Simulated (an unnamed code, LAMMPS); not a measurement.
**Relaxing glassy 69SiO2-19Al2O3-6SrO-6Li2O (mol %) (106 atoms)**

How does glassy 69SiO2-19Al2O3-6SrO-6Li2O (mol %) (106 atoms) relax, and what do bonds, charges and levels look like afterwards?

Main program and level: unnamed code; Kohn-Sham DFT, RPBE, PAW (set soft_2), plane waves.

## (1) Set-up

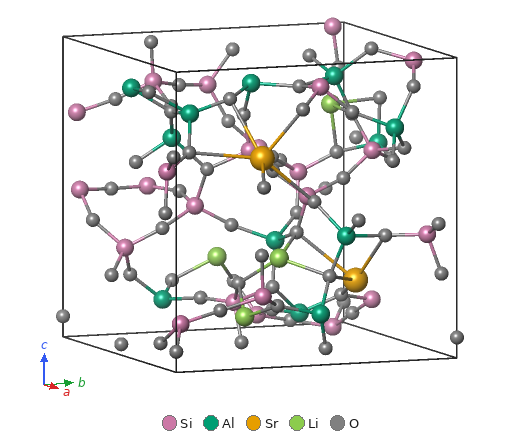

Start, viewed slightly off an axis; silicon pink, aluminium teal, strontium orange, lithium green, oxygen grey. Bonds to atoms that aren't drawn are left out. Some periodic images of atoms are drawn too.

The cell holds 106 atoms: 22 Si, 12 Al, 2 Sr, 4 Li and 66 O. Cell: a = 11.450 Å, b = 11.450 Å, c = 11.450 Å, α = 90.0°, β = 90.0°, γ = 90.0°. 106 atoms (22 Si, 12 Al, 2 Sr, 4 Li, 66 O) placed at random at 2.43 g/cm³, melted at 4000 K for 10 ps at fixed volume with the Morse and Coulomb pair potential with partial charges (Pedone, Malavasi, Menziani, Cormack and Segre, J. Phys. Chem. B 110, 11780 (2006)). Quenched from 4000 K to 300 K at 50 K/ps and fixed volume, held 5 ps.

Before any run, some limits are plain. The quench rate of 50 K/ps is orders of magnitude faster than experiment, which tends to freeze in extra defects. The network of bonds at the start is that of the classical potential that made the cell. Sampling is at Γ alone, for a cell whose shortest periodic width is 11 Å.

## (2) Making the structure

A classical potential supplies the starting structure, since it reaches far longer times than DFT.

This step: classical MD, Morse and Coulomb pair potential with partial charges (Pedone, Malavasi, Menziani, Cormack and Segre, J. Phys. Chem. B 110, 11780 (2006)) (LAMMPS 22 Jul 2025 - Update 4).

The input, in.lmp:

```
# melt-quench of Si22Al12Sr2Li4O66
units metal
atom_style charge
boundary p p p
region box block 0 11.4504 0 11.4504 0 11.4504
create_box 5 box
mass 1 28.0850   # Si
mass 2 26.9815   # Al
mass 3 87.6200   # Sr
mass 4 6.9400   # Li
mass 5 15.9990   # O
create_atoms 1 random 22 341389 NULL overlap 1.5 maxtry 2000
create_atoms 2 random 12 341396 NULL overlap 1.5 maxtry 2000
create_atoms 3 random 2 341403 NULL overlap 1.5 maxtry 2000
create_atoms 4 random 4 341410 NULL overlap 1.5 maxtry 2000
create_atoms 5 random 66 341417 NULL overlap 1.5 maxtry 2000
pair_style hybrid/overlay pedone 5.5 coul/long 8.0
pair_coeff * * coul/long
pair_coeff 1 5 pedone 0.340554 2.006700 2.100000 1   # Si-O
pair_coeff 2 5 pedone 0.361581 1.900442 2.164818 0.9   # Al-O
pair_coeff 3 5 pedone 0.019623 1.886000 3.328330 3   # Sr-O
pair_coeff 4 5 pedone 0.001114 3.429506 2.681360 1   # Li-O
pair_coeff 5 5 pedone 0.042395 1.379316 3.618701 22   # O-O
set type 1 charge 2.4
set type 2 charge 1.8
set type 3 charge 1.2
set type 4 charge 0.6
set type 5 charge -1.2
kspace_style pppm 1.0e-4
neigh_modify delay 0 every 1 check yes
thermo_style custom step time temp pe press density
thermo_modify norm yes
timestep 0.002
thermo 100
# [... 15 lines left out ...]
fix md all nvt temp 4000 300 0.2
run 37000 post no
unfix md
thermo 1250
fix md all nvt temp 300 300 0.2
run 2500 post no
unfix md
write_dump all custom glass.dump id type xs ys zs modify sort id
```

Launch:

```console
> lmp -in in.lmp -log none -nocite
```

Numbers of over 12 decimals in the logs are rounded to 6 here.

Output:

```text
LAMMPS (22 Jul 2025 - Update 4)
Created orthogonal box = (0 0 0) to (11.4504 11.4504 11.4504)
Created 22 atoms
Created 12 atoms
Created 2 atoms
Created 4 atoms
Created 66 atoms
PPPM initialization ...
  G vector (1/distance) = 0.37775061
  grid = 12 12 12
  estimated relative force accuracy = 7.1473619e-05
   Step          Time           Temp          PotEng         Press         Density
         0   0              0             -3.8408135      401469.76      2.4340228
        98   0.196          0             -15.208534     -27333.029      2.4340228
Minimization stats:
[... 18 lines left out ...]
[... 1 line left out ...]
   Step          Time           Temp          PotEng         Press         Density
[... 12 lines left out ...]
   Step          Time           Temp          PotEng         Press         Density
     43000   86             289.93899     -15.338891     -4970.8784      2.4340228
     43750   87.5           275.11091     -15.337624     -11992.66       2.4340228
     45000   90             307.859       -15.341184     -10064.96       2.4340228
     45500   91             245.8478      -15.337899     -2937.3329      2.4340228
```

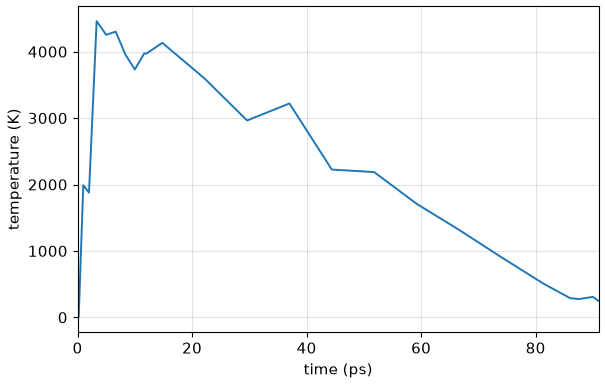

Temperature against time.

## (3) Single point at the start

The forces at the start show how far the geometry lies from a minimum of this functional.

The input, input.yaml:

```yaml
crystal:
  lattice:
    - [11.4504, 0.0, 0.0]
    - [0.0, 11.4504, 0.0]
    - [0.0, 0.0, 11.4504]
  atoms:
    - { symbol: Si, position: [0.61693, 0.62177, 0.51239] }
    - { symbol: Si, position: [0.06057, 0.02505, 0.7539] }
    - { symbol: Si, position: [0.60608, 0.85744, 0.65193] }
    - { symbol: Si, position: [0.03473, 0.28686, 0.49319] }
    - { symbol: Si, position: [0.71277, 0.96197, 0.95862] }
    - { symbol: Si, position: [0.01455, 0.50935, 0.81725] }
    - { symbol: Si, position: [0.30608, 0.34669, 0.45586] }
    - { symbol: Si, position: [0.1407, 0.26472, 0.85481] }
    - { symbol: Si, position: [0.08841, 0.65503, 0.05273] }
    - { symbol: Si, position: [0.02816, 0.68604, 0.599] }
    - { symbol: Si, position: [0.95122, 0.32843, 0.23096] }
    - { symbol: Si, position: [0.87527, 0.94466, 0.4003] }
    - { symbol: Si, position: [0.29682, 0.71882, 0.55012] }
    - { symbol: Si, position: [0.27823, 0.10889, 0.32482] }
    - { symbol: Si, position: [0.44251, 0.43191, 0.14678] }
    - { symbol: Si, position: [0.89847, 0.0569, 0.14646] }
    - { symbol: Si, position: [0.09374, 0.92338, 0.00031] }
    - { symbol: Si, position: [0.43516, 0.48941, 0.64901] }
    - { symbol: Si, position: [0.77945, 0.60277, 0.89612] }
    - { symbol: Si, position: [0.79874, 0.04885, 0.64218] }
    - { symbol: Si, position: [0.3504, 0.95886, 0.12051] }
    - { symbol: Si, position: [0.1099, 0.01582, 0.50258] }
    - { symbol: Al, position: [0.19437, 0.27668, 0.13432] }
    - { symbol: Al, position: [0.555, 0.44624, 0.88907] }
    - { symbol: Al, position: [0.40632, 0.59157, 0.34113] }
    - { symbol: Al, position: [0.84317, 0.66894, 0.40353] }
    - { symbol: Al, position: [0.63647, 0.19516, 0.80916] }
    - { symbol: Al, position: [0.36502, 0.69559, 0.08984] }
    - { symbol: Al, position: [0.36322, 0.97626, 0.64266] }
    - { symbol: Al, position: [0.86534, 0.56922, 0.15114] }
    - { symbol: Al, position: [0.57045, 0.7359, 0.90125] }
    - { symbol: Al, position: [0.85403, 0.83788, 0.75748] }
    - { symbol: Al, position: [0.45577, 0.05969, 0.88006] }
    - { symbol: Al, position: [0.36615, 0.2399, 0.69471] }
    - { symbol: Sr, position: [0.77562, 0.39729, 0.66703] }
    - { symbol: Sr, position: [0.62623, 0.79001, 0.22524] }
    - { symbol: Li, position: [0.67642, 0.49742, 0.31834] }
    - { symbol: Li, position: [0.11117, 0.50387, 0.25612] }
    - { symbol: Li, position: [0.68986, 0.36886, 0.13071] }
    - { symbol: Li, position: [0.37102, 0.804, 0.78166] }
    - { symbol: O, position: [0.55278, 0.40218, 0.22441] }
    - { symbol: O, position: [0.77103, 0.0364, 0.06812] }
    - { symbol: O, position: [0.33284, 0.69932, 0.41961] }
    - { symbol: O, position: [0.87015, 0.50412, 0.8357] }
    - { symbol: O, position: [0.15898, 0.24978, 0.98888] }
    - { symbol: O, position: [0.8892, 0.98969, 0.2685] }
    - { symbol: O, position: [0.40232, 0.82864, 0.14845] }
    - { symbol: O, position: [0.07246, 0.35871, 0.18031] }
    - { symbol: O, position: [0.62848, 0.05238, 0.88678] }
    - { symbol: O, position: [0.75084, 0.59275, 0.51026] }
    - { symbol: O, position: [0.35896, 0.59933, 0.61334] }
    - { symbol: O, position: [0.32507, 0.22293, 0.38979] }
    - { symbol: O, position: [0.33455, 0.12473, 0.61578] }
    - { symbol: O, position: [0.16228, 0.70783, 0.5736] }
    - { symbol: O, position: [0.04889, 0.58462, 0.93527] }
    - { symbol: O, position: [0.47876, 0.19219, 0.79722] }
    - { symbol: O, position: [0.33582, 0.83935, 0.61562] }
    - { symbol: O, position: [0.80788, 0.82209, 0.39438] }
    - { symbol: O, position: [0.5551, 0.60878, 0.38471] }
    - { symbol: O, position: [0.73892, 0.91798, 0.67313] }
    - { symbol: O, position: [0.3748, 0.36249, 0.58553] }
    - { symbol: O, position: [0.34214, 0.46164, 0.39136] }
    - { symbol: O, position: [0.80095, 0.61272, 0.02757] }
    - { symbol: O, position: [0.85613, 0.41891, 0.18433] }
    - { symbol: O, position: [0.32786, 0.35788, 0.15196] }
    - { symbol: O, position: [0.22344, 0.65607, 0.08579] }
    - { symbol: O, position: [0.79352, 0.62949, 0.26578] }
    - { symbol: O, position: [0.63776, 0.585, 0.882] }
    - { symbol: O, position: [0.42159, 0.57682, 0.18878] }
    - { symbol: O, position: [0.64103, 0.84023, 0.99617] }
    - { symbol: O, position: [0.91513, 0.19137, 0.18683] }
    - { symbol: O, position: [0.03169, 0.57605, 0.69451] }
    - { symbol: O, position: [0.08582, 0.94615, 0.86187] }
    - { symbol: O, position: [0.61352, 0.75121, 0.56562] }
    - { symbol: O, position: [0.00825, 0.60489, 0.15834] }
    - { symbol: O, position: [0.05304, 0.78882, 0.02396] }
    - { symbol: O, position: [0.49369, 0.43675, 0.01934] }
    - { symbol: O, position: [0.00231, 0.93393, 0.4501] }
    [... 22 atom lines left out ...]
    - { symbol: O, position: [0.00155, 0.99951, 0.06873] }
    - { symbol: O, position: [0.465, 0.45589, 0.77378] }
    - { symbol: O, position: [0.55836, 0.5232, 0.59334] }
    - { symbol: O, position: [0.81217, 0.03709, 0.50591] }
    - { symbol: O, position: [0.8176, 0.91946, 0.88721] }
    - { symbol: O, position: [0.65812, 0.3296, 0.85452] }
kpoints:
  mp_grid: { grid: [1, 1, 1] }
hamiltonian:
  xc: rpbe
scf:
  occupations: { method: fermi_dirac, width: 0.05 }
output:
  forces: true
  stress: true
  populations: true
  dos:
    method: { smearing: { sigma: 0.15 } }
    de: 0.1
    projected: { site_lists: { Al: [Al], Li: [Li], O: [O], Si: [Si], Sr: [Sr] } }
  eigenvalues: true
```

Launch:

```console
> dft run input.yaml --threads 4 --pin off --max-ram 8192MiB --backend cpu --events-out ev --progress --plain --runs-dir out
```

Output:

```text
Engine: dft, aarch64-unknown-linux-gnu
Pseudopotentials: kind: paw
Pseudopotential: Si, paw, valence charge 4, recommended cutoff 420 eV (normal), Si.paw
Pseudopotential: Al, paw, valence charge 3, recommended cutoff 420 eV (normal), Al.paw
Pseudopotential: Sr, paw, valence charge 10, recommended cutoff 420 eV (normal), Sr.paw
Pseudopotential: Li, paw, valence charge 3, recommended cutoff 420 eV (normal), Li.paw
Pseudopotential: O, paw, valence charge 6, recommended cutoff 420 eV (normal), O.paw
[... 5 lines on functional and potentials left out ...]
Crystal: 106 atoms, lattice volume = 1501.281 Å³
Basis set: ecut = 420 eV, 29423 PW (Γ), exchange–correlation on 160×160×160 points (8 copies of the dense FFT grid, shifted against one another)
Bands: 382, of which v1, the nominal top of the filled ones, is band 276 counted from 1 (275 counted from 0)
Symmetry: 1 space group operations
Space group: P1 (ITA 1), of the structure as read, at distance tolerance 1.1e-4 Å
k-points: 1
[... 15 lines on functional and potentials left out ...]
Initial density: superposition of atomic densities (neutral atoms: chi_scale 0, normalization atom), corrected by the library's trained network
Initial wavefunctions: pseudopotential atomic-orbital guess
Functional: x = rpbe, c = pbe(β = 0.066725)
SCF iter   1: F=—  HF=-66148.464664 eV  |F-HF|=—  |Δ(HF+E_count)|=         —  Δρ=3.93e-3  dr2=3.16e-1  ethr=1.77e-3  ⟨swp⟩=7.0  Hψ=2007  notcnv=0  defer=65
preconditioner: auto → Resta (q_TF=auto, 2.309 Å⁻¹)  ε∞=3.0  [insulator: Δε(μ)=3.445 eV  Ē_g=15.852 eV  σ=0.050 eV  W_gap=1.00  n_scr=304 (ndim 8)  ℏωp=22.3 eV  f_vac=0.191  D(μ)=0.00/eV (n_scr^D=0)  ε∞_Penn≈3.0]
SCF iter   2: F=—  HF=-66148.418276 eV  |F-HF|=—  |Δ(HF+E_count)|=   4.64e-2  Δρ=2.07e-3  dr2=5.80e-2  ethr=5.73e-5  ⟨swp⟩=2.0  Hψ=648  notcnv=0  defer=98
SCF iter   3: F=—  HF=-66148.416287 eV  |F-HF|=—  |Δ(HF+E_count)|=   1.99e-3  Δρ=7.81e-4  dr2=1.53e-2  ethr=1.05e-5  ⟨swp⟩=2.0  Hψ=492  notcnv=0  defer=98
SCF iter   4: F=—  HF=-66148.415159 eV  |F-HF|=—  |Δ(HF+E_count)|=   1.13e-3  Δρ=2.60e-4  dr2=1.10e-3  ethr=2.76e-6  ⟨swp⟩=2.0  Hψ=499  notcnv=0  defer=98
SCF iter   5: F=—  HF=-66148.415349 eV  |F-HF|=—  |Δ(HF+E_count)|=   1.90e-4  Δρ=1.65e-4  dr2=3.48e-4  ethr=2.00e-7  ⟨swp⟩=2.0  Hψ=544  notcnv=0  defer=98
SCF iter   6: F=—  HF=-66148.415339 eV  |F-HF|=—  |Δ(HF+E_count)|=   9.87e-6  Δρ=3.06e-5  dr2=1.54e-5  ethr=6.31e-8  ⟨swp⟩=2.0  Hψ=507  notcnv=0  defer=98
SCF iter   7: F=—  HF=-66148.415308 eV  |F-HF|=—  |Δ(HF+E_count)|=   3.19e-5  Δρ=2.14e-5  dr2=5.13e-6  ethr=2.79e-9  ⟨swp⟩=2.0  Hψ=658  notcnv=0  defer=98
SCF iter   8: F=—  HF=-66148.415308 eV  |F-HF|=—  |Δ(HF+E_count)|=   3.99e-9  Δρ=6.30e-6  dr2=4.71e-7  ethr=9.29e-10  ⟨swp⟩=2.0  Hψ=509  notcnv=0  defer=98
SCF iter   9: F=-66148.415308 eV  HF=-66148.415308 eV  |F-HF|=2.68e-8  |Δ(HF+E_count)|=   2.62e-7  Δρ=2.04e-6  dr2=5.70e-8  ethr=1.81e-11  ⟨swp⟩=17.0  Hψ=2366  notcnv=0
SCF 1 converged in 9 iterations: F = -66148.415308 eV  dr2 = 5.70e-8
  greatest PAW one-centre occupation: 1.000 electrons in one spin orbital (limit 2), on the Li atom at site 37 (counted from 0), in its partial waves of l = 0
SCF converged after 9 iterations
Free energy (F): -66148.415308 eV
Harris-Foulkes:  -66148.415308 eV  (|F-HF|=2.68e-8)
Internal energy: -66148.415308 eV  (E = F + TS)
E sigma→0 (E₀):  -66148.415308 eV
Fermi energy:    5.088489 eV
--- Per-component energies (eV) ---
  E_band       = -2903.029906
  E_kinetic    = 13722.520490
  E_local      = -41886.869338  (includes V_loc(G=0)·N_el)
  E_nonlocal   = 4027.938047
  E_hartree    = 15966.724909
  E_xc         = -7057.479766
  E_vxc        = -8076.678356  (∫ρ·V_xc dr)
  E_paw        = -33070.210186  (= ΣΔE_a)
  E_vpaw       = -2623.554933  (= ΣTr[D̂ρ^β])
  E_aug_tail   = 0.167833  (compensation charges beyond the density's cutoff)
  E_ewald      = -17848.959287
  E_core_change = -2.248011  (= ΣΔE_core)
  E_smearing   = -0.000000  (= −TS)
  E_closure    = -0.000000  (closes the sum)
  Σ components = -66148.415308   (vs F -66148.415308, Δ=0.00e0)
--- Forces (eV/Å), atoms counted from 1 ---
  atom   1  Si    -1.11128983     1.15970480     0.39186017
  atom   2  Si    -1.32334874     1.34553611    -2.70210569
  atom   3  Si     0.11418346     0.88796999     1.05227447
  atom   4  Si     2.39009599    -1.23695564    -2.02814841
  atom   5  Si    -0.29289382    -0.43351182     1.51815797
  atom   6  Si    -0.55672678     2.27293082     0.90295873
  atom   7  Si    -2.90139574    -1.25969270     0.14394972
  atom   8  Si     1.09886218     1.59648248    -0.78624439
  atom   9  Si    -0.17973573     0.64636949    -1.37317782
  atom  10  Si    -1.13080892    -0.98509304     0.19830034
  atom  11  Si    -0.70475301    -4.19737575     0.73209732
  atom  12  Si    -0.94796917     1.16066744     1.90124009
  atom  13  Si     0.92023175    -0.45883547     1.39582386
  atom  14  Si    -1.39893800     0.52537862    -1.54011793
[...]
atom 105  O      3.02501916    -0.74972677    -2.16599735
  atom 106  O      0.88050412     3.12815808     0.81784467
  max |Σ_I F_I| component: 1.81e-4 eV/Å
--- Stress (GPa, compression-positive) ---
        8.909505      -0.073231      -1.084893
       -0.073231       7.096596      -0.832576
       -1.084892      -0.832584       9.918325
  P = ⅓ Tr σ = 8.6415 GPa (86.415 kbar)
--- Band table (eV) ---
  k-point 0: bands = ["-42.2792", "-42.2231", "-42.1022", "-41.1511", [... 366 levels ...], "13.2354", "13.2889", "13.3144", "13.3742", "13.3874", "13.4413", "13.4922", "13.5024", "13.5604", "13.5871", "13.6345", "13.7126"]
--- Löwdin populations: 106 sites ---
  site symbol       q [e]
     0     Si      2.2781
     1     Si      2.1580
     2     Si      2.2267
[...]
105      O      6.9618
  spilling = 0.011899 (of n_electrons = 552.000000)
```

Wall time 23 s (4 threads of Arm Neoverse V2, shared host); peak memory 1.9 GiB.

In the SCF lines HF is the Harris–Foulkes energy and dr2 the Hartree energy of the density residual, in eV; the loop may stop once dr2 is under the threshold and the program's other checks hold. Hψ counts applications of the Hamiltonian.

Read from the output:

| Property | Result |
| --- | --- |
| free energy | -66148.4153 eV |
| free energy per atom | -624.0417 eV/atom |
| SCF cycles | 9 |
| pressure | 8.641 GPa |
| r.m.s. force component | 1.337 eV/Å |
| longest force | 5.686 eV/Å |
| Fermi energy | 5.088 eV |
| gap (highest filled to lowest empty level) | 3.115 eV |
| spilling of the projection | 0.0119 |

The r.m.s. force component of 1.3 eV/Å and the pressure of 8.6 GPa set the starting point.

Neighbours are counted within 2.12 Å (O-Si), 2.19 Å (O-Al), 2.33 Å (O-Li), 3.23 Å (O-Sr).

Length of the force by element and coordination:

| element | coordination | atoms | mean length of the force (eV/Å) | spread | least | most |
| --- | --- | --- | --- | --- | --- | --- |
| Al | all | 12 | 1.92 | 1.26 | 0.789 | 5.52 |
| Li | all | 4 | 0.569 | 0.212 | 0.227 | 0.757 |
| Li | 2 | 2 | 0.393 | 0.166 | 0.227 | 0.558 |
| Li | 3 | 2 | 0.745 | 0.0116 | 0.734 | 0.757 |
| O | all | 66 | 2.02 | 1.04 | 0.452 | 5.69 |
| O | 2 | 43 | 1.98 | 1.11 | 0.452 | 5.69 |
| O | 3 | 21 | 2.13 | 0.928 | 1.02 | 4.83 |
| O | 4 | 2 | 1.53 | 0.309 | 1.22 | 1.84 |
| Si | all | 22 | 2.45 | 1.14 | 0.803 | 5.55 |
| Sr | all | 2 | 1.00 | 0.449 | 0.552 | 1.45 |
| Sr | 5 | 1 | 0.552 | 0 | 0.552 | 0.552 |
| Sr | 6 | 1 | 1.45 | 0 | 1.45 | 1.45 |

(Continued in part 2 of 3.)

[Logs are printed without paths, hosts, clocks, repeated set-up lines and the standing remarks that a program may print on its own settings, such as how far it seeks lower states.]

[Hosts, paths, dates, database ids (printed as entryN), source tags and the programs' standing remarks are cut or masked in the printed files.]
